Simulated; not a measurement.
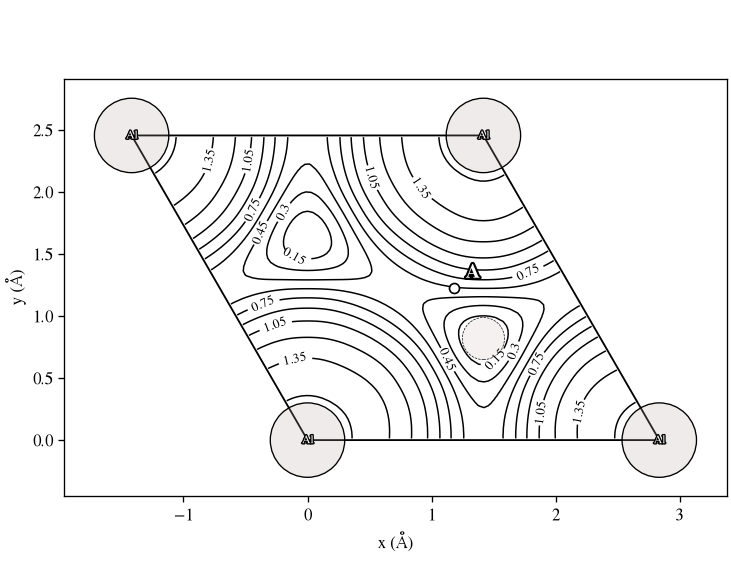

C on an Al(001) slab cut from the P6_3/mmc phase, its upper half relaxed before the scan (9 atoms of substrate and one adsorbate in a 1 × 1 cell). 
- C is moved over the surface cell; relaxed at each place: the height of the adsorbate's atoms; substrate rigid; the origin of the map has the adsorbate above Al9.
- Places are given modulo a cell vector. The map is drawn in real space over the plane of the surface.
- Grid: 6 × 6 points; 10 points were computed and 26 follow by symmetry.
- Energies are in eV, from the lowest grid point.
- With one adsorbate in each 1 × 1 cell, its nearest image is 2.8 Å away, so neighbouring adsorbates interact.
- Theory: DFT PBEsol, scalar-relativistic, plane waves, PAW. Settings: cutoff 420 eV, k-mesh 12×12×1, gaussian smearing 0.1 eV, no spin polarisation.

Drawn: contour lines labelled in eV, labelled circles for the atoms of the top layer and small ones for the second layer, the outline of one cell of the plane, the point A. Between grid points the surface is interpolated.

> Which way does the force act at A, and how strong is it?

A, at (4/6, 3/6) of the cell vectors, is not a stationary point. The computed force is 1.9 eV/Å in the plane, pointing down in the picture (components −0.2 and −1.9 eV/Å).

PAW datasets: the set soft_1.

Timing: the run behind this (10 atoms in its input) took 16 min of wall time on one thread of Arm Neoverse V2. Launch command: `dft run input.yaml --threads 1 --pin off --max-ram 3072MiB --backend cpu --events-out ev --progress --plain --runs-dir out`. The host was shared, and the program was a development build.
